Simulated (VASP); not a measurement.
# Neighbours in CePd₃, shell by shell

CePd₃ (space group Pm3̄m, No. 221), with a = 4.054 Å. This is the relaxed structure, by LDA in VASP.

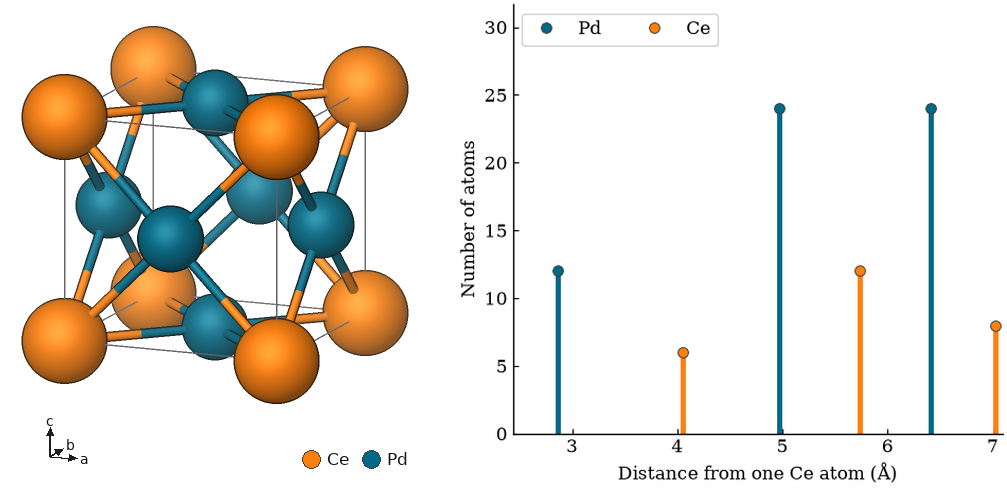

Counting outward from one Ce, the atoms come in shells: 12 Pd at 2.87 Å, 6 Ce at 4.05 Å, 24 Pd at 4.97 Å and 12 Ce at 5.73 Å. A pair distribution function has its peaks at these distances, each broadened by the atoms' motion. The nearest other Ce atoms lie 4.05 Å away, 1.41 times as far as the first shell.

| distance (Å) | element | atoms |
| --- | --- | --- |
| 2.867 | Pd | 12 |
| 4.054 | Ce | 6 |
| 4.965 | Pd | 24 |
| 5.733 | Ce | 12 |
| 6.410 | Pd | 24 |
| 7.022 | Ce | 8 |

Cost of the run (VASP, cell relaxation, LDA, spin-polarised, CePd3, 4 atoms, k-mesh 8×8×8, cutoff 450 eV): 94 s of wall time on 4 MPI ranks of AMD EPYC 7R43 (Zen 3), shared host.
